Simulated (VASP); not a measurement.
## Run report: Y4Ru8Si7, single-point calculation (part 1 of 3)

Y4Ru8Si7 (defect cell, 19 atoms in the cell), computed with Kohn-Sham DFT of a periodic cell, PBE, VASP PAW PBE potentials, recommended, no spin polarisation (VASP 6.6.1).

The structure derives from an entry of the Crystallography Open Database.

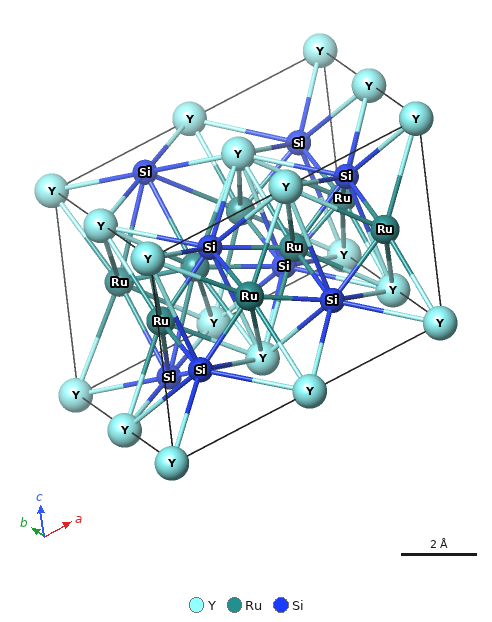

*The structure (ball-and-stick view of the cell of the calculation, seen slightly off an axis).*

## INCAR
```
SYSTEM = Y4Si7Ru8
  PREC = Accurate
  ENCUT = 520
  EDIFF = 1E-7
  ISMEAR = -1
  SIGMA = 0.05
  LREAL = Auto
  LASPH = .TRUE.
  NELM = 100
  ALGO = Fast
  ISIF = 2
  LWAVE = .FALSE.
  LCHARG = .TRUE.
  GGA = PE
  LELF = .TRUE.
  LVHAR = .TRUE.
  NBANDS = 107
```

## KPOINTS
```
Automatic mesh
0
G
  2 2 3
  0 0 0
```

## POSCAR
```
Y4Si7Ru8
1.0
    0.0000000000      8.2515520000      0.0000000000
    8.2515520000      0.0000000000      0.0000000000
    2.0628880000      2.0628880000     -4.7342130000
Y Ru Si
4 8 7
Direct
   -0.0069788669      0.0056760857      0.0002120733
   -0.0089580956      0.4913828100      0.0014325507
    0.5073022636      0.0076486227     -0.0009893936
    0.5053299272      0.4933581187      0.0002306614
    0.3647202837      0.1042932756      0.5300314963
    0.1336329131      0.3947473071      0.4703968748
    0.3530950820      0.6456131440      0.5002504112
    0.1452525994      0.8534199842      0.5002140799
    0.8741788676      0.1245158951      0.5002223178
    0.6241723294      0.3745191733      0.5002208392
    0.8943995283      0.6339780949      0.4704010994
    0.6039521006      0.8650588597      0.5300422689
    0.1855688446      0.1788716802      0.2680276532
    0.3127814722      0.3201644470      0.7324064211
    0.2491684725      0.7495086509      0.0002304501
    0.6768398519      0.1771780913      0.2706927213
    0.8215128955      0.3218568308      0.7297481123
    0.6785343792      0.6859115368      0.2680268083
    0.8198117442      0.8131229419      0.7324250092
```

Hardware: 1 thread of AMD EPYC (Zen 5), 450 GiB of memory available, shared host.

Run as:
```bash
cat potpaw_PBE.64/Y_sv/POTCAR potpaw_PBE.64/Ru_pv/POTCAR potpaw_PBE.64/Si/POTCAR > POTCAR
mpirun -np 1 vasp_std > vasp.out
```

## OSZICAR
```
N       E                     dE             d eps       ncg     rms          rms(c)
DAV:   1     0.174406407029E+04    0.17441E+04   -0.10206E+05  1800   0.173E+03
DAV:   2    -0.400359412922E+02   -0.17841E+04   -0.17359E+04  1797   0.490E+02
DAV:   3    -0.151980794770E+03   -0.11194E+03   -0.10801E+03  2296   0.987E+01
DAV:   4    -0.158672598013E+03   -0.66918E+01   -0.66401E+01  2560   0.183E+01
DAV:   5    -0.158950732589E+03   -0.27813E+00   -0.27797E+00  2288   0.346E+00    0.692E+01
RMM:   6    -0.154041964941E+03    0.49088E+01   -0.36693E+01  1805   0.176E+01    0.377E+01
RMM:   7    -0.162166641736E+03   -0.81247E+01   -0.28681E+01  2239   0.126E+01    0.444E+01
RMM:   8    -0.152909461266E+03    0.92572E+01   -0.33904E+01  2473   0.133E+01    0.237E+01
RMM:   9    -0.151455222370E+03    0.14542E+01   -0.84771E+00  2034   0.770E+00    0.978E+00
RMM:  10    -0.151009670877E+03    0.44555E+00   -0.31983E+00  1997   0.522E+00    0.581E+00
RMM:  11    -0.150675342251E+03    0.33433E+00   -0.11003E+00  2076   0.322E+00    0.185E+00
RMM:  12    -0.150706436858E+03   -0.31095E-01   -0.46730E-01  2568   0.130E+00    0.148E+00
RMM:  13    -0.150705650336E+03    0.78652E-03   -0.12225E-01  2390   0.799E-01    0.789E-01
RMM:  14    -0.150709012438E+03   -0.33621E-02   -0.53414E-02  2712   0.425E-01    0.748E-01
RMM:  15    -0.150708872870E+03    0.13957E-03   -0.19372E-02  2558   0.323E-01    0.454E-01
RMM:  16    -0.150710030303E+03   -0.11574E-02   -0.11768E-02  2710   0.245E-01    0.316E-01
RMM:  17    -0.150709676681E+03    0.35362E-03   -0.46821E-03  2596   0.159E-01    0.304E-01
RMM:  18    -0.150709712467E+03   -0.35786E-04   -0.23443E-03  2788   0.969E-02    0.215E-01
RMM:  19    -0.150709667996E+03    0.44471E-04   -0.99947E-04  2624   0.703E-02    0.704E-02
RMM:  20    -0.150709691642E+03   -0.23646E-04   -0.44781E-04  2860   0.414E-02    0.257E-02
RMM:  21    -0.150709699313E+03   -0.76710E-05   -0.17590E-04  2885   0.224E-02    0.165E-02
RMM:  22    -0.150709702131E+03   -0.28174E-05   -0.76945E-05  2881   0.148E-02    0.103E-02
RMM:  23    -0.150709704775E+03   -0.26447E-05   -0.37100E-05  2794   0.921E-03    0.821E-03
RMM:  24    -0.150709705699E+03   -0.92341E-06   -0.17506E-05  2584   0.629E-03    0.561E-03
RMM:  25    -0.150709706542E+03   -0.84362E-06   -0.72188E-06  1889   0.430E-03    0.134E-03
RMM:  26    -0.150709706930E+03   -0.38709E-06   -0.50699E-06  1955   0.346E-03    0.136E-03
RMM:  27    -0.150709707106E+03   -0.17678E-06   -0.15663E-06  1412   0.231E-03    0.860E-04
RMM:  28    -0.150709707165E+03   -0.58935E-07   -0.11160E-06  1459   0.234E-03    0.641E-04
RMM:  29    -0.150709707259E+03   -0.93536E-07   -0.16200E-06  1633   0.227E-03    0.460E-04
RMM:  30    -0.150709707255E+03    0.42637E-08   -0.15179E-07  1221   0.182E-03
   1 F= -.15070971E+03 E0= -.15065935E+03  d E =-.100716E+00
```

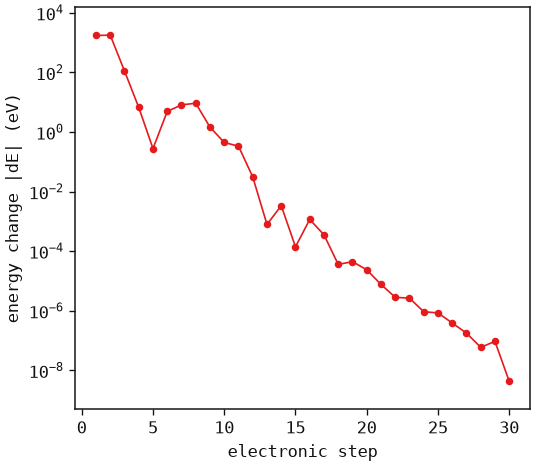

*Convergence of the self-consistent field: energy change |dE| against the electronic step.*

It takes 30 electronic steps. The density is held fixed in the first few steps, and dE rises again when its update begins.

## Parts of OUTCAR
```
SYSTEM = Y4Si7Ru8
   PREC = Accurate
   ENCUT = 520
   EDIFF = 1E-7
   ISMEAR = -1
   LREAL = Auto
   LASPH = .TRUE.
   NELM = 100
   ISIF = 2
   GGA = PE

 ion  position               nearest neighbor table
   1  0.993  0.006  0.000-  15 2.99   5 3.06  11 3.06   9 3.11   9 3.11  17 3.12  16 3.12  19 3.18
                            13 3.18  14 3.18  18 3.18   6 3.28  12 3.28   8 3.30   8 3.30  13 3.47
   2  0.991  0.491  0.001-  15 3.01  17 3.05   8 3.08   7 3.08   6 3.09  11 3.09   9 3.09  10 3.09
                            14 3.15  19 3.15   6 3.15  11 3.15  16 3.15  18 3.22  13 3.22  17 3.45
   3  0.507  0.008  0.999-  15 3.01  16 3.05   7 3.08   8 3.08  12 3.09   5 3.09  10 3.09   9 3.09
                            13 3.15  18 3.15   5 3.15  12 3.15  17 3.15  19 3.22  14 3.22  16 3.45
   4  0.505  0.493  0.000-  15 2.99   6 3.06  12 3.06  10 3.11  10 3.11  16 3.12  17 3.12  18 3.18
                            14 3.18  19 3.18  13 3.18   5 3.28  11 3.28   7 3.30   7 3.30  14 3.47
   5  0.365  0.104  0.530-  13 2.37  16 2.38  14 2.40  12 2.79   8 2.84  15 2.96  10 3.01   6 3.06
                             1 3.06   3 3.09   3 3.15   4 3.28
   6  0.134  0.395  0.470-  14 2.37  17 2.38  13 2.40  11 2.79   7 2.84  15 2.96   9 3.01   5 3.06
                             4 3.06   2 3.09   2 3.15   1 3.28
   7  0.353  0.646  0.500-   8 2.43  18 2.47  14 2.47  12 2.84   6 2.84  15 3.03  15 3.03   2 3.08
                             3 3.08  10 3.16   4 3.30   4 3.30
   8  0.145  0.853  0.500-   7 2.43  19 2.47  13 2.47  11 2.84   5 2.84  15 3.03  15 3.03   2 3.08
                             3 3.08   9 3.16   1 3.30   1 3.30
   9  0.874  0.125  0.500-  13 2.36  19 2.36  17 2.37  16 2.37  10 2.92   6 3.01  12 3.01   2 3.09
                             3 3.09   1 3.11   1 3.11   8 3.16
  10  0.624  0.375  0.500-  14 2.36  18 2.36  17 2.37  16 2.37   9 2.92   5 3.01  11 3.01   2 3.09
                             3 3.09   4 3.11   4 3.11   7 3.16
  11  0.894  0.634  0.470-  19 2.37  17 2.38  18 2.40   6 2.79   8 2.84  15 2.96  10 3.01  12 3.06
                             1 3.06   2 3.09   2 3.15   4 3.28
  12  0.604  0.865  0.530-  18 2.37  16 2.38  19 2.40   5 2.79   7 2.84  15 2.96   9 3.01  11 3.06
                             4 3.06   3 3.09   3 3.15   1 3.28
  13  0.186  0.179  0.268-   9 2.36   5 2.37   6 2.40   8 2.47  14 2.54   3 3.15   1 3.18   4 3.18
                             2 3.22   1 3.47
  14  0.313  0.320  0.732-  10 2.36   6 2.37   5 2.40   7 2.47  13 2.54   2 3.15   4 3.18   1 3.18
                             3 3.22   4 3.47
  15  0.249  0.750  0.000-   6 2.96  11 2.96  12 2.96   5 2.96   4 2.99   1 2.99   2 3.01   3 3.01
                             7 3.03   8 3.03   8 3.03   7 3.03
  16  0.677  0.177  0.271-   9 2.37  10 2.37   5 2.38  12 2.38  17 2.56   3 3.05   4 3.12   1 3.12
                             2 3.15   3 3.45
  17  0.822  0.322  0.730-   9 2.37  10 2.37   6 2.38  11 2.38  16 2.56   2 3.05   1 3.12   4 3.12
                             3 3.15   2 3.45
  18  0.679  0.686  0.268-  10 2.36  12 2.37  11 2.40   7 2.47  19 2.54   3 3.15   4 3.18   1 3.18
                             2 3.22   4 3.47
  19  0.820  0.813  0.732-   9 2.36  11 2.37  12 2.40   8 2.47  18 2.54   2 3.15   1 3.18   4 3.18
                             3 3.22   1 3.47

  LATTYP: Found a base centered monoclinic cell.
 ALAT       =    11.1218319589
 B/A-ratio  =     1.0492387218
 C/A-ratio  =     0.5000000000
 COS(beta)  =    -0.4495490523

  Lattice vectors:

 A1 = (  -2.0628880000,   6.1886640000,   4.7342130000)
 A2 = (   6.1886640000,  -2.0628880000,   4.7342130000)
 A3 = (   2.0628880000,   2.0628880000,  -4.7342130000)

Analysis of symmetry for initial positions (statically):
=====================================================================
 Subroutine PRICEL returns:
 Original cell was already a primitive cell.

 Routine SETGRP: Setting up the symmetry group for a
 base centered monoclinic supercell.

 Subroutine GETGRP returns: Found  1 space group operations
 (whereof  1 operations were pure point group operations)
 out of a pool of  4 trial point group operations.

The static configuration has the point symmetry C_1 .

Analysis of symmetry for dynamics (positions and initial velocities):
=====================================================================
 Subroutine PRICEL returns:
 Original cell was already a primitive cell.

 Routine SETGRP: Setting up the symmetry group for a
 base centered monoclinic supercell.

 Subroutine GETGRP returns: Found  1 space group operations
 (whereof  1 operations were pure point group operations)
 out of a pool of  4 trial point group operations.

The dynamic configuration has the point symmetry C_1 .

 Subroutine INISYM returns: Found  1 space group operations
 (whereof  1 operations are pure point group operations),
 and found     1 'primitive' translations

----------------------------------------------------------------------------------------

                                     Primitive cell

  volume of cell :     322.3436

  direct lattice vectors                    reciprocal lattice vectors
     0.000000000  8.251552000  0.000000000     0.000000000  0.121189323  0.052807087
     8.251552000  0.000000000  0.000000000     0.121189323  0.000000000  0.052807087
     2.062888000  2.062888000 -4.734213000     0.000000000  0.000000000 -0.211228350

  length of vectors
     8.251552000  8.251552000  5.560915979     0.132194707  0.132194707  0.211228350

  position of ions in fractional coordinates (direct lattice)
     0.993021133  0.005676086  0.000212073
     0.991041904  0.491382810  0.001432551
     0.507302264  0.007648623  0.999010606
     0.505329927  0.493358119  0.000230661
     0.364720284  0.104293276  0.530031496
     0.133632913  0.394747307  0.470396875
     0.353095082  0.645613144  0.500250411
     0.145252599  0.853419984  0.500214080
     0.874178868  0.124515895  0.500222318
     0.624172329  0.374519173  0.500220839
     0.894399528  0.633978095  0.470401099
     0.603952101  0.865058860  0.530042269
     0.185568845  0.178871680  0.268027653
     0.312781472  0.320164447  0.732406421
     0.249168473  0.749508651  0.000230450
     0.676839852  0.177178091  0.270692721
     0.821512895  0.321856831  0.729748112
     0.678534379  0.685911537  0.268026808
     0.819811744  0.813122942  0.732425009

  ion indices of the primitive-cell ions
   primitive index   ion index
                 1           1
                 2           2
                 3           3
                 4           4
                 5           5
                 6           6
                 7           7
                 8           8
                 9           9
                10          10
                11          11
                12          12
                13          13
                14          14
                15          15
                16          16
                17          17
                18          18
                19          19

----------------------------------------------------------------------------------------

 KPOINTS: Automatic mesh

Automatic generation of k-mesh.
 Grid dimensions read from file:
 generate k-points for:    2    2    3

 Generating k-lattice:

  Cartesian coordinates                     Fractional coordinates (reciprocal lattice)
     0.000000000  0.060594661  0.026403544     0.500000000  0.000000000  0.000000000
     0.060594661  0.000000000  0.026403544     0.000000000  0.500000000  0.000000000
     0.000000000  0.000000000 -0.070409450     0.000000000  0.000000000  0.333333333

  Length of vectors
     0.066097353  0.066097353  0.070409450

  Shift w.r.t. Gamma in fractional coordinates (k-lattice)
     0.000000000  0.000000000  0.000000000

 Subroutine IBZKPT returns following result:
 ===========================================

 Found      8 irreducible k-points:

 Following reciprocal coordinates:
            Coordinates               Weight
  0.000000  0.000000  0.000000      1.000000
  0.500000  0.000000 -0.000000      1.000000
  0.000000  0.500000 -0.000000      1.000000
  0.500000  0.500000 -0.000000      1.000000
  0.000000  0.000000  0.333333      2.000000
  0.500000  0.000000  0.333333      2.000000
  0.000000  0.500000 -0.333333      2.000000
  0.500000  0.500000  0.333333      2.000000
   k-points           NKPTS =      8   k-points in BZ     NKDIM =      8   number of bands    NBANDS=    107
   number of dos      NEDOS =    301   number of ions     NIONS =     19
   total plane-waves  NPLWV = 172032
   dimension x,y,z NGX =    64 NGY =   64 NGZ =   42
   dimension x,y,z NGXF=   128 NGYF=  128 NGZF=   84
   ions per type =               4   8   7
   NGX,Y,Z   is equivalent  to a cutoff of  12.89, 12.89, 12.56 a.u.
   NGXF,Y,Z  is equivalent  to a cutoff of  25.79, 25.79, 25.11 a.u.
 SYSTEM =  Y4Si7Ru8
   PREC   = accura    normal or accurate (medium, high low for compatibility)
   ISTART =      0    job   : 0-new  1-cont  2-samecut
   ICHARG =      2    charge: 1-file 2-atom 10-const
   ISPIN  =      1    spin polarized calculation?
   LNONCOLLINEAR =      F non collinear calculations
   LSORBIT =      F    spin-orbit coupling
   LASPH  =      T    aspherical Exc in radial PAW
   ENCUT  =  520.0 eV  38.22 Ry    6.18 a.u.  15.34 15.34 10.34*2*pi/ulx,y,z
   NELM   =    100;   NELMIN=  2; NELMDL= -5     # of ELM steps
   EDIFF  = 0.1E-06   stopping-criterion for ELM
   LREAL  =      T    real-space projection
   EDIFFG = 0.1E-05   stopping-criterion for IOM
   NSW    =      0    number of steps for IOM
   IBRION =     -1    ionic relax: 0-MD 1-quasi-New 2-CG
   NFREE  =      0    steps in history (QN), initial steepest desc. (CG)
   ISIF   =      2    stress and relaxation
   ISYM   =      2    0-nonsym 1-usesym 2-fastsym
   POTIM  = 0.5000    time-step for ionic-motion
   TEBEG  =    0.0;   TEEND  =   0.0 temperature during run
   PSTRESS=    0.0 pullay stress
   NELECT =     184.0000    total number of electrons
   NUPDOWN=      -1.0000    fix difference up-down
   EMIN   =  10.00;   EMAX   =-10.00  energy-range for DOS
   EFERMI =   0.00;   METHOD = LEGACY
   ISMEAR =    -1;   SIGMA  =   0.05  broadening in eV -4-tet -1-fermi 0-gaus
   EFERMI_NEDOS =   21; number of points for ismear=-14 and -15
   IALGO  =     68    algorithm
   IMIX   =      4    mixing-type and parameters
     AMIX     =   0.40;   BMIX     =  1.00
     AMIX_MAG =   1.60;   BMIX_MAG =  1.00
  volume/ion in A,a.u.               =      16.97       114.49
  Fermi-wavevector in a.u.,A,eV,Ry     =   1.358025  2.566295 25.092296  1.844232
  Thomas-Fermi vector in A             =   2.484893
   LORBIT       =      0    0 simple, 1 ext, 2 COOP (PROOUT), +10 PAW based schemes
   GGA     = PE    functional components
   LHFCALC =     F    Hartree Fock is set to
   AEXX    =    0.0000 exact exchange contribution
   IVDW    =     0    specifies the selected vdW correction
   LEPSILON=     F    determine dielectric tensor
   LRPA    =     F    only Hartree local field effects (RPA)
 non-spin polarized calculation
 RMM-DIIS sequential band-by-band and
  energy-cutoff  :      520.00
  volume of cell :      322.34
 maximum number of plane-waves:      8694
 NGX is ok and might be reduce to    64
   NGX = 31   NGY = 31   NGZ = 21

 number of electron     183.9999998 magnetization

 Free energy of the ion-electron system (eV)
  ---------------------------------------------------
  ext. energy  EPLUGINS =         0.00000000
  ---------------------------------------------------
  free energy    TOTEN  =      -150.70970725 eV

  energy without entropy =     -150.60899118  energy(sigma->0) =     -150.65934922

 E-fermi :   8.2398     XC(G=0): -11.7472     alpha+bet :-15.7426

 val. band max:        8.2064382017   @ k =   0.5000   0.5000  -0.0000
 cond. band min:       8.2448034830   @ k =   0.0000   0.0000   0.0000
 fundamental gap:      0.0383652813
 Fermi energy:         8.2397748801
```

Cost: the PBE single point behind this (19 atoms in its input) took 12 min (wall time) on one MPI rank of AMD EPYC 9R45 (Zen 5). The machine was shared with other jobs, which can slow a run.
